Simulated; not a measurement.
# C4H8O: one molecule under many settings

Aim: run C4H8O under a spread of inputs, and see what each costs and gives.

Program: an electronic-structure code, Gaussian basis. Level of theory: the settings change from run to run. These are calculated values, not measurements.

### 1 The geometry

The structure was relaxed beforehand with PBE0-D4 in a triple-zeta def2 set.

SMILES `C/C=C\OC`, 13 atoms, charge 0, spin multiplicity 1.

Atoms are counted from 1 here; the program's logs count them from 0.

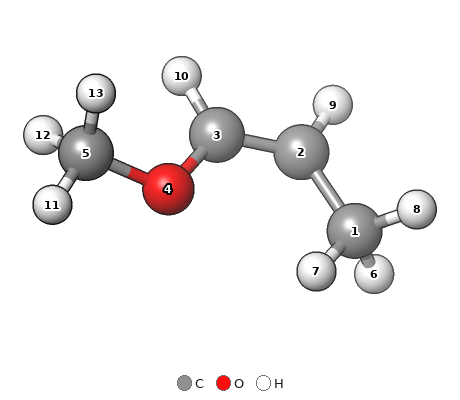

The geometry (carbon grey, oxygen red, hydrogen white); atoms are numbered from 1 in the order of the file.

### 2 revPBE/def2-SVP

Options: density fitting with cc-pVTZ-jkfit.

Input file in.yaml:

```yaml
crystal:
  periodic: [false, false, false]
  atoms:
    - {symbol: C, position_ang: [-0.871601, -1.653489, 1.014450]}
    - {symbol: C, position_ang: [0.323139, -0.767634, 1.097934]}
    - {symbol: C, position_ang: [0.625973, 0.192907, 0.232022]}
    - {symbol: O, position_ang: [-0.128680, 0.461746, -0.860786]}
    - {symbol: C, position_ang: [0.214290, 1.645756, -1.539377]}
    - {symbol: H, position_ang: [-0.580162, -2.702155, 0.895798]}
    - {symbol: H, position_ang: [-1.506202, -1.382049, 0.170818]}
    - {symbol: H, position_ang: [-1.471600, -1.594148, 1.927850]}
    - {symbol: H, position_ang: [1.016645, -0.909534, 1.919430]}
    - {symbol: H, position_ang: [1.516034, 0.807803, 0.349351]}
    - {symbol: H, position_ang: [-0.421825, 1.704036, -2.421586]}
    - {symbol: H, position_ang: [1.263653, 1.632987, -1.856896]}
    - {symbol: H, position_ang: [0.040936, 2.529175, -0.914308]}
basis:
  gaussian: {orbitals: def2-SVP, fitting: {mean_field: cc-pVTZ-jkfit}}
hamiltonian: {xc: {name: revPBE}}
output: {forces: true}
```

Command:

```
$ dft run in.yaml --threads 4 --pin off --events-out ev --progress --plain --max-ram 10444MiB
```

Output, cut to the lines that bear on the results:

```text
Functional definition: revPBE
  name "revPBE"
  cite "Zhang & Yang, Phys. Rev. Lett. 80, 890 (1998) doi:10.1103/PhysRevLett.80.890"
  cite "Perdew, Burke & Ernzerhof, Phys. Rev. Lett. 77, 3865 (1996) doi:10.1103/PhysRevLett.77.3865"
[...]
635 factors; integrals over basis functions are off by at most 1.3e-1 eV
[...]
mean field -6318.04818649 eV, -232.1839883267 hartree, gradient 4.2e-5 eV, S^2 0.000000; 0 other end points of the search recorded, 0 dependent functions left out
[...]
reference -6318.04822914 eV, -232.1839898939 hartree; 20, 20 occupied and 90, 90 virtual orbitals, 635 factors
Total energy: -6318.04822914 eV, -232.1839898939 hartree
Atom 0 at    -0.871601    -1.653489     1.014450 Å, force     0.112309     0.085113     0.017645 eV/Å
Atom 1 at     0.323139    -0.767634     1.097934 Å, force    -0.288022    -0.686122     0.554197 eV/Å
Atom 2 at     0.625973     0.192907     0.232022 Å, force     0.165384     0.504849    -0.447802 eV/Å
Atom 3 at    -0.128680     0.461746    -0.860786 Å, force    -0.406588    -0.218923    -0.295565 eV/Å
Atom 4 at     0.214290     1.645756    -1.539377 Å, force    -0.099189    -0.171838     0.040129 eV/Å
Atom 5 at    -0.580162    -2.702155     0.895798 Å, force     0.112422    -0.583731    -0.047193 eV/Å
Atom 6 at    -1.506202    -1.382049     0.170818 Å, force    -0.355406     0.114868    -0.430661 eV/Å
Atom 7 at    -1.471600    -1.594148     1.927850 Å, force    -0.346433    -0.014672     0.485995 eV/Å
Atom 8 at     1.016645    -0.909534     1.919430 Å, force     0.399551    -0.100846     0.487240 eV/Å
Atom 9 at     1.516034     0.807803     0.349351 Å, force     0.540097     0.350665     0.094489 eV/Å
Atom 10 at    -0.421825     1.704036    -2.421586 Å, force    -0.336889     0.087961    -0.518750 eV/Å
Atom 11 at     1.263653     1.632987    -1.856896 Å, force     0.575906     0.076596    -0.221643 eV/Å
Atom 12 at     0.040936     2.529175    -0.914308 Å, force    -0.073145     0.556081     0.281918 eV/Å
Dipole moment:     0.124524     0.239742    -0.088888 e Å
```

Wall time 0.35 s (4 threads of AMD EPYC 9R45, shared host).

Largest force 0.928 eV/Å, dipole 1.37 D.

### 3 B97M-V/aug-cc-pVTZ

This run has relativity set to scalar.

in.yaml, as its differences from that of step 2:

```diff
@@ -17,4 +17,4 @@
 basis:
-  gaussian: {orbitals: def2-SVP, fitting: {mean_field: cc-pVTZ-jkfit}}
-hamiltonian: {xc: {name: revPBE}}
+  gaussian: {orbitals: aug-cc-pVTZ}
+hamiltonian: {xc: {name: B97M-V}, pseudopotentials: {relativity: scalar}}
 output: {forces: true}
```

Launched as before.

Output, cut to the lines that bear on the results:

```text
Functional definition: B97M-V
  name "B97M-V"
  cite "Mardirossian & Head-Gordon, J. Chem. Phys. 142, 074111 (2015) doi:10.1063/1.4907719"
  cite "Becke, J. Chem. Phys. 107, 8554 (1997) doi:10.1063/1.475007"
  cite "Vydrov & Van Voorhis, J. Chem. Phys. 133, 244103 (2010) doi:10.1063/1.3521275"
  # Of w^i u^j: cxij and so on, Table III.
[...]
  gx(w, u) = cx00 + cx01*u + cx02*u^2 + (cx10 + cx11*u)*w
  gss(w, u) = css00 + css02*u^2 + css10*w + (css32*w^3 + css42*w^4)*u^2
  gos(w, u) = cos00 + cos01*u + cos03*u^3 + cos10*w + cos32*w^3*u^2
[...]
      + integral(e_c_pw_mod_opposite_spin*gos(b97_w_opposite, b97_u_opposite)) + vv10(b, c)
1519 factors; their error is unknown
[...]
mean field -6329.37039417 eV, -232.6000717845 hartree, gradient 8.7e-5 eV, S^2 0.000000; 0 other end points of the search recorded, 0 dependent functions left out
[...]
Atom 3 at    -0.128680     0.461746    -0.860786 Å, force    -0.143614    -0.123151    -0.041800 eV/Å
Atom 4 at     0.214290     1.645756    -1.539377 Å, force     0.076454     0.283241    -0.184374 eV/Å
Atom 5 at    -0.580162    -2.702155     0.895798 Å, force    -0.078784     0.197614     0.028792 eV/Å
Atom 6 at    -1.506202    -1.382049     0.170818 Å, force     0.121965    -0.065120     0.175760 eV/Å
Atom 7 at    -1.471600    -1.594148     1.927850 Å, force     0.107809    -0.031668    -0.183979 eV/Å
Atom 8 at     1.016645    -0.909534     1.919430 Å, force    -0.149993     0.031945    -0.181445 eV/Å
Atom 9 at     1.516034     0.807803     0.349351 Å, force    -0.193323    -0.118977    -0.045462 eV/Å
Atom 10 at    -0.421825     1.704036    -2.421586 Å, force     0.149024    -0.028316     0.220775 eV/Å
Atom 11 at     1.263653     1.632987    -1.856896 Å, force    -0.213631     0.004378     0.075864 eV/Å
Atom 12 at     0.040936     2.529175    -0.914308 Å, force     0.044136    -0.183701    -0.121961 eV/Å
Dipole moment:     0.104557     0.209593    -0.077335 e Å
```

Run time: 5.5 s. Hardware: 4 threads of AMD EPYC 9R45, shared host; peak memory 0.88 GiB.

Largest force 0.375 eV/Å, dipole 1.18 D.

### 4 r2SCANh/aug-cc-pVDZ

Options: D3(BJ) with three-body dispersion, high accuracy.

in.yaml, as its differences from that of step 3:

```diff
@@ -17,4 +17,5 @@
 basis:
-  gaussian: {orbitals: aug-cc-pVTZ}
-hamiltonian: {xc: {name: B97M-V}, pseudopotentials: {relativity: scalar}}
+  gaussian: {orbitals: aug-cc-pVDZ}
+hamiltonian: {xc: {name: r2SCANh}, dispersion: d3bjatm}
+accuracy: high
 output: {forces: true}
```

Launched as before.

Output, cut to the lines that bear on the results:

```text
Functional definition: r2SCANh
  name "r2SCANh"
  cite "Bursch, Neugebauer, Ehlert & Grimme, J. Chem. Phys. 156, 134105 (2022) doi:10.1063/5.0086040"
  cite "Furness, Kaplan, Ning, Perdew & Sun, J. Phys. Chem. Lett. 11, 8208 (2020) doi:10.1021/acs.jpclett.0c02405"
  cite "Furness, Kaplan, Ning, Perdew & Sun, J. Phys. Chem. Lett. 11, 9248 (2020) doi:10.1021/acs.jpclett.0c03077"
  parent r2scan
[...]
3706 factors; integrals over basis functions are off by at most 3.2e-9 eV
[...]
mean field -6321.31082950 eV, -232.3038882456 hartree, gradient 4.9e-8 eV, S^2 0.000000; 0 other end points of the search recorded, 0 dependent functions left out
[...]
reference -6321.31083312 eV, -232.3038883790 hartree; 20, 20 occupied and 167, 167 virtual orbitals, 3706 factors
Total energy: -6321.37540900 eV, -232.3062614988 hartree
[...]
Atom 3 at    -0.128680     0.461746    -0.860786 Å, force    -0.336065    -0.246240    -0.152391 eV/Å
Atom 4 at     0.214290     1.645756    -1.539377 Å, force     0.069209     0.198148    -0.112134 eV/Å
Atom 5 at    -0.580162    -2.702155     0.895798 Å, force     0.043872    -0.157855    -0.013314 eV/Å
Atom 6 at    -1.506202    -1.382049     0.170818 Å, force    -0.090726     0.046238    -0.126294 eV/Å
Atom 7 at    -1.471600    -1.594148     1.927850 Å, force    -0.085805     0.005438     0.139700 eV/Å
Atom 8 at     1.016645    -0.909534     1.919430 Å, force     0.133838    -0.023293     0.151827 eV/Å
Atom 9 at     1.516034     0.807803     0.349351 Å, force     0.156650     0.116806     0.009587 eV/Å
Atom 10 at    -0.421825     1.704036    -2.421586 Å, force    -0.096368    -0.010311    -0.115426 eV/Å
Atom 11 at     1.263653     1.632987    -1.856896 Å, force     0.158271    -0.019608    -0.039779 eV/Å
Atom 12 at     0.040936     2.529175    -0.914308 Å, force    -0.029723     0.116782     0.113841 eV/Å
Dipole moment:     0.114416     0.222190    -0.077504 e Å
```

Run time: 5.5 s. Hardware: 4 threads of AMD EPYC 9R45, shared host; peak memory 1.2 GiB.

Largest force 0.444 eV/Å, dipole 1.26 D.

### 5 SVWN5/def2-SVPD

Options: charge -1, multiplicity 2, high accuracy.

in.yaml, as its differences from that of step 4:

```diff
@@ -17,5 +17,6 @@
 basis:
-  gaussian: {orbitals: aug-cc-pVDZ}
-hamiltonian: {xc: {name: r2SCANh}, dispersion: d3bjatm}
+  gaussian: {orbitals: def2-SVPD}
+total_charge: -1
+magnetization: {spin_polarized: true, initial_magnetization: 1}
+hamiltonian: {xc: {name: SVWN5}}
 accuracy: high
-output: {forces: true}
```

Launched as before.

Output:

```text
Functional definition: SVWN5
  name "SVWN5"
  cite "Dirac, Proc. Camb. Phil. Soc. 26, 376 (1930) doi:10.1017/S0305004100016108"
  cite "Slater, Phys. Rev. 81, 385 (1951) doi:10.1103/PhysRev.81.385"
  cite "Vosko, Wilk & Nusair, Can. J. Phys. 58, 1200 (1980) doi:10.1139/p80-159"
  exchange = slater_x
  correlation = vwn5_c
3404 factors; integrals over basis functions are off by at most 3.3e-9 eV
mean field evaluation 1: about -6252.9605 eV, gradient 4.3e1 eV
mean field evaluation 2: about -6196.3126 eV, gradient 9.8e1 eV
mean field evaluation 4: about -6262.3991 eV, gradient 1.8e1 eV
mean field evaluation 8: about -6264.0474 eV, gradient 1.5e0 eV
mean field evaluation 16: about -6264.0650 eV, gradient 2.2e-3 eV
mean field evaluation 32: about -6264.0650 eV, gradient 3.6e-8 eV
mean field evaluation 64: about -6263.9493 eV, gradient 1.7e0 eV
mean field -6264.06503184 eV, -230.2001439845 hartree, gradient 3.6e-8 eV, S^2 0.750297; 7 other end points of the search recorded, 0 dependent functions left out
reference -6264.06503514 eV, -230.2001441056 hartree; 21, 20 occupied and 146, 147 virtual orbitals, 3404 factors
Total energy: -6264.06503514 eV, -230.2001441056 hartree
```

Run time: 3.8 s. Hardware: 4 threads of AMD EPYC 9R45, shared host; peak memory 0.93 GiB.

⟨S²⟩ 0.750.

### 6 HSE06/def2-SVP

This run has charge -1, multiplicity 2, atoms shaken by 0.03 Å, D3(BJ) dispersion, high accuracy, the search for lower states set to off.

Input file in.yaml:

```yaml
crystal:
  periodic: [false, false, false]
  atoms:
    - {symbol: C, position_ang: [-0.882174, -1.671777, 1.037690]}
    - {symbol: C, position_ang: [0.359117, -0.759060, 1.120138]}
    - {symbol: C, position_ang: [0.646272, 0.190171, 0.261303]}
    - {symbol: O, position_ang: [-0.075415, 0.464088, -0.861872]}
    - {symbol: C, position_ang: [0.161505, 1.647828, -1.543737]}
    - {symbol: H, position_ang: [-0.547435, -2.698391, 0.854659]}
    - {symbol: H, position_ang: [-1.535233, -1.395958, 0.203102]}
    - {symbol: H, position_ang: [-1.463515, -1.609814, 1.871717]}
    - {symbol: H, position_ang: [1.034649, -0.879992, 1.907615]}
    - {symbol: H, position_ang: [1.549904, 0.780309, 0.324252]}
    - {symbol: H, position_ang: [-0.469484, 1.706361, -2.422151]}
    - {symbol: H, position_ang: [1.241231, 1.580953, -1.844766]}
    - {symbol: H, position_ang: [0.042636, 2.541623, -0.851715]}
basis:
  gaussian: {orbitals: def2-SVP}
total_charge: -1
magnetization: {spin_polarized: true, initial_magnetization: 1}
hamiltonian: {xc: {name: HSE06}, dispersion: d3bj}
accuracy: high
scf: {lower_state_search: off}
output: {forces: true}
```

The command is unchanged.

Output:

```text
Functional definition: HSE06
  name "HSE06"
  cite "Heyd, Scuseria & Ernzerhof, J. Chem. Phys. 118, 8207 (2003) doi:10.1063/1.1564060"
  cite "Krukau, Vydrov, Izmaylov & Scuseria, J. Chem. Phys. 125, 224106 (2006) doi:10.1063/1.2404663"
  cite "Heyd & Scuseria, J. Chem. Phys. 120, 7274 (2004) doi:10.1063/1.1668634"
  cite "Ernzerhof & Perdew, J. Chem. Phys. 109, 3313 (1998) doi:10.1063/1.476928"
  cite "Perdew, Burke & Ernzerhof, Phys. Rev. Lett. 77, 3865 (1996) doi:10.1103/PhysRevLett.77.3865"
  parent pbe
  parameter a = 0.25
  parameter omega = 0.11/bohr
  # The whole range is PBE's own exchange, as in plane waves. The composition of these papers is wPBEh.
  exchange = pbe_x - a*pbe_x_sr(omega) + a*exact_x_sr(omega)
  correlation = pbe_c
these checks for a lower state are left out or cut short: stability, starts, cluster_reference, orbital_swaps, neighbouring_geometries, increment
2732 factors; integrals over basis functions are off by at most 2.5e-8 eV
109 factors; integrals over basis functions are off by at most 1.6e-9 eV
mean field evaluation 1: about -6302.6080 eV, gradient 3.3e1 eV
mean field evaluation 2: about -6291.9435 eV, gradient 5.1e1 eV
mean field evaluation 4: about -6308.2400 eV, gradient 3.6e0 eV
mean field evaluation 8: about -6308.6537 eV, gradient 1.3e0 eV
mean field evaluation 16: about -6308.6656 eV, gradient 2.3e-2 eV
mean field evaluation 32: about -6308.6656 eV, gradient 2.1e-6 eV
mean field -6308.66564584 eV, -231.8391863173 hartree, gradient 6.0e-8 eV, S^2 0.753169; 0 other end points of the search recorded, 0 dependent functions left out
the calculation of the forces begins
reference -6308.66564991 eV, -231.8391864670 hartree; 21, 20 occupied and 89, 90 virtual orbitals, 2732 factors
Total energy: -6308.80111091 eV, -231.8441645671 hartree
Atom 0 at    -0.882174    -1.671777     1.037690 Å, force     3.420952     1.231555    -2.595616 eV/Å
Atom 1 at     0.359117    -0.759060     1.120138 Å, force    -3.557085    -4.237663     1.823208 eV/Å
Atom 2 at     0.646272     0.190171     0.261303 Å, force     1.477754     4.786015    -2.979261 eV/Å
Atom 3 at    -0.075415     0.464088    -0.861872 Å, force    -1.554289    -0.344444    -1.428809 eV/Å
Atom 4 at     0.161505     1.647828    -1.543737 Å, force     1.336863    -1.331434     1.490217 eV/Å
Atom 5 at    -0.547435    -2.698391     0.854659 Å, force    -0.325605    -0.864518     0.055876 eV/Å
Atom 6 at    -1.535233    -1.395958     0.203102 Å, force     0.071607     0.192048    -0.329302 eV/Å
Atom 7 at    -1.463515    -1.609814     1.871717 Å, force    -2.124492    -0.195589     3.179466 eV/Å
Atom 8 at     1.034649    -0.879992     1.907615 Å, force     1.148759    -0.493760     1.609723 eV/Å
Atom 9 at     1.549904     0.780309     0.324252 Å, force     0.708580     0.235266     0.063855 eV/Å
Atom 10 at    -0.469484     1.706361    -2.422151 Å, force    -0.494466    -0.014417    -0.686989 eV/Å
Atom 11 at     1.241231     1.580953    -1.844766 Å, force    -0.191904     0.737340    -0.315847 eV/Å
Atom 12 at     0.042636     2.541623    -0.851715 Å, force     0.083328     0.299602     0.113480 eV/Å
Dipole moment:    -0.051049    -0.191228    -0.216990 e Å
Checks for a lower state left out: stability, starts, cluster_reference, orbital_swaps, neighbouring_geometries, increment
```

Wall time 2.9 s (4 threads of AMD EPYC 9R45, shared host).

Largest force 5.828 eV/Å, ⟨S²⟩ 0.753.

(Part 1 of 2 ends here.)
